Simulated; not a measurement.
## Geometry relaxation of GeH4

The run: geometry relaxation of GeH4. Method and program: RKS PBE0-D4/def2-TZVP.

Figures and captions count atoms from 1; the log counts them from 0 in places.

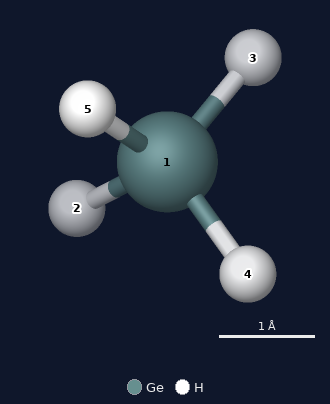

*The starting structure (ball-and-stick view, seen at a tilt; atoms are numbered from 1 in the order of the input). Sticks mark near contacts.*

Bond lengths as drawn: Ge–H 1.53 to 1.54 Å.

## Input file
```yaml
crystal:
  periodic: [false, false, false]
  atoms:
    - {symbol: Ge, position_ang: [0.150182, 0.076790, 1.033089]}
    - {symbol: H, position_ang: [1.125402, -0.005540, -0.156689]}
    - {symbol: H, position_ang: [-0.722567, -1.182820, 1.045934]}
    - {symbol: H, position_ang: [-0.725844, 1.323569, 0.870086]}
    - {symbol: H, position_ang: [0.965781, 0.168626, 2.327968]}
basis:
  gaussian: {orbitals: def2-TZVP}
hamiltonian: {xc: pbe0, dispersion: d4}
relax: {f_tol: 0.005, max_steps: 200}
```

Machine: 4 threads of Intel Xeon, 31 GiB of memory available, shared host.

Launch command:
```bash
dft run in.yaml --threads 4 --pin off --events-out ev --progress --plain --max-ram 9574MiB
```

## Output
```
Functional definition: PBE0
  name "PBE0"
  cite "Adamo & Barone, J. Chem. Phys. 110, 6158 (1999) doi:10.1063/1.478522"
  cite "Perdew, Burke & Ernzerhof, Phys. Rev. Lett. 77, 3865 (1996) doi:10.1103/PhysRevLett.77.3865"
  parent pbe
  parameter a = 0.25
  parameter kappa = 0.804
  parameter beta = 0.06672455060314922
  exchange = (1 - a)*pbe_x(kappa = kappa, mu = beta*pi^2/3) + a*exact_x
  correlation = pbe_c(beta = beta)
577 factors; their error is unknown
mean field evaluation 1: about -56575.1709 eV, gradient 1.6e1 eV
mean field evaluation 2: about -56575.3079 eV, gradient 1.4e1 eV
mean field evaluation 4: about -56575.4183 eV, gradient 3.0e-1 eV
mean field evaluation 8: about -56575.6920 eV, gradient 3.0e-4 eV
mean field -56575.69196446 eV, -2079.1183313125 hartree, gradient 7.1e-6 eV, S^2 0.000000; 0 other end points of the search recorded, 0 dependent functions left out
the calculation of the forces begins
reference -56575.69198810 eV, -2079.1183321814 hartree; 18, 18 occupied and 54, 54 virtual orbitals, 577 factors
relax step   1: F+E_penalty+E_count = -56575.72722011 eV  Δ(F+E_penalty+E_count) = +0.000e0 eV  max|allowed force component| = 1.667e-1 eV/Å  Δτ_max = 0.0000 Å  (20 SCF iters, accepted)
these checks for a lower state are left out or cut short: starts, cluster_reference, orbital_swaps, neighbouring_geometries, increment
577 factors; their error is unknown
mean field evaluation 16: about -56575.6934 eV, gradient 3.1e-5 eV
mean field -56575.69340682 eV, -2079.1183843182 hartree, gradient 4.7e-5 eV, S^2 0.000000; 0 other end points of the search recorded, 0 dependent functions left out
the calculation of the forces begins
reference -56575.69343046 eV, -2079.1183851870 hartree; 18, 18 occupied and 54, 54 virtual orbitals, 577 factors
relax step   2: F+E_penalty+E_count = -56575.72866213 eV  Δ(F+E_penalty+E_count) = -1.442e-3 eV  max|allowed force component| = 2.942e-2 eV/Å  Δτ_max = 0.0146 Å  (21 SCF iters, accepted)
these checks for a lower state are left out or cut short: starts, cluster_reference, orbital_swaps, neighbouring_geometries, increment
577 factors; their error is unknown
mean field -56575.69353539 eV, -2079.1183890433 hartree, gradient 4.5e-5 eV, S^2 0.000000; 0 other end points of the search recorded, 0 dependent functions left out
the calculation of the forces begins
reference -56575.69355904 eV, -2079.1183899122 hartree; 18, 18 occupied and 54, 54 virtual orbitals, 577 factors
relax step   3: F+E_penalty+E_count = -56575.72879080 eV  Δ(F+E_penalty+E_count) = -1.287e-4 eV  max|allowed force component| = 1.939e-3 eV/Å  Δτ_max = 0.0042 Å  (17 SCF iters, accepted)
577 factors; their error is unknown
mean field evaluation 32: about -56575.6935 eV, gradient 1.8e-4 eV
```

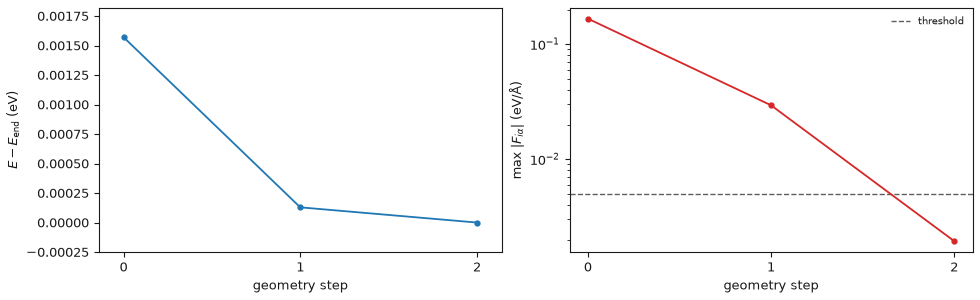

*Progress of the relaxation, step by step (the first geometry is step 0 here and step 1 in the log).*

The energy falls by 0.002 eV in 2 geometry steps. Largest force component: 0.17 eV/Å at the start, 0.0019 eV/Å at the end. The atom that moves furthest after the best rigid fit is Ge1 (0.012 Å). By element the largest moves are Ge 0.012 Å, H 0.009 Å. Among the contacts that change: Ge1–H2 1.541 → 1.534 Å. (Atoms are counted from 1 in the order of the input.)

```
mean field -56575.69353539 eV, -2079.1183890433 hartree, gradient 4.5e-5 eV, S^2 0.000000; 1 other end points of the search recorded, 0 dependent functions left out
the calculation of the forces begins
reference -56575.69355904 eV, -2079.1183899122 hartree; 18, 18 occupied and 54, 54 virtual orbitals, 577 factors
Total energy: -56575.72881444 eV, -2079.1196855245 hartree
Atom 0 at     0.158629     0.076122     1.024037 Å, force    -0.000149     0.000010     0.000170 eV/Å
Atom 1 at     1.127633    -0.005905    -0.162639 Å, force     0.001183    -0.000092    -0.001300 eV/Å
Atom 2 at    -0.723535    -1.178808     1.051722 Å, force    -0.001243    -0.001939    -0.000167 eV/Å
Atom 3 at    -0.726730     1.320372     0.876359 Å, force    -0.001253     0.001898    -0.000436 eV/Å
Atom 4 at     0.956956     0.168844     2.330909 Å, force     0.001462     0.000123     0.001734 eV/Å
Dipole moment:     0.000034    -0.000003    -0.000036 e Å
```

## Trajectory as extended XYZ (Å, eV, eV/Å), 3 frames, from step=1 to step=3
```
5
Properties=species:S:1:pos:R:3:forces:R:3 step=1 energy=-56575.72722
Ge    0.1502    0.0768    1.0331    0.1572  -0.0120  -0.1667
H     1.1254   -0.0055   -0.1567   -0.0599   0.0044   0.0609
H    -0.7226   -1.1828    1.0459   -0.0323  -0.0076   0.0339
H    -0.7258    1.3236    0.8701   -0.0322   0.0123   0.0324
H     0.9658    0.1686    2.3280   -0.0328   0.0029   0.0396
5
Properties=species:S:1:pos:R:3:forces:R:3 step=2 energy=-56575.72866
Ge    0.1601    0.0760    1.0224    0.0067  -0.0004  -0.0054
H     1.1296   -0.0061   -0.1663   -0.0201   0.0020   0.0294
H    -0.7237   -1.1773    1.0537   -0.0008  -0.0113  -0.0096
H    -0.7269    1.3191    0.8786   -0.0010   0.0100  -0.0110
H     0.9538    0.1689    2.3320    0.0153  -0.0003  -0.0034
5
Properties=species:S:1:pos:R:3:forces:R:3 step=3 energy=-56575.72879
Ge    0.1586    0.0761    1.0240   -0.0001   0.0000   0.0002
H     1.1276   -0.0059   -0.1626    0.0012  -0.0001  -0.0013
H    -0.7235   -1.1788    1.0517   -0.0012  -0.0019  -0.0002
H    -0.7267    1.3204    0.8764   -0.0013   0.0019  -0.0004
H     0.9570    0.1688    2.3309    0.0015   0.0001   0.0017
```

## Summary

| quantity | value |
| --- | --- |
| outcome | converged |
| total energy | −56575.7288 eV |
| mean-field energy | −56575.6936 eV |
| dispersion energy | −0.0353 eV |
| SCF solution under orbital rotations | stable |
| largest force (length of the vector) at the end | 0.002 eV/Å |
| dipole moment | 0.00 D |
| wall time | 0.95 s (CPU time 2.8 s) |
| peak memory | 0.42 GiB |
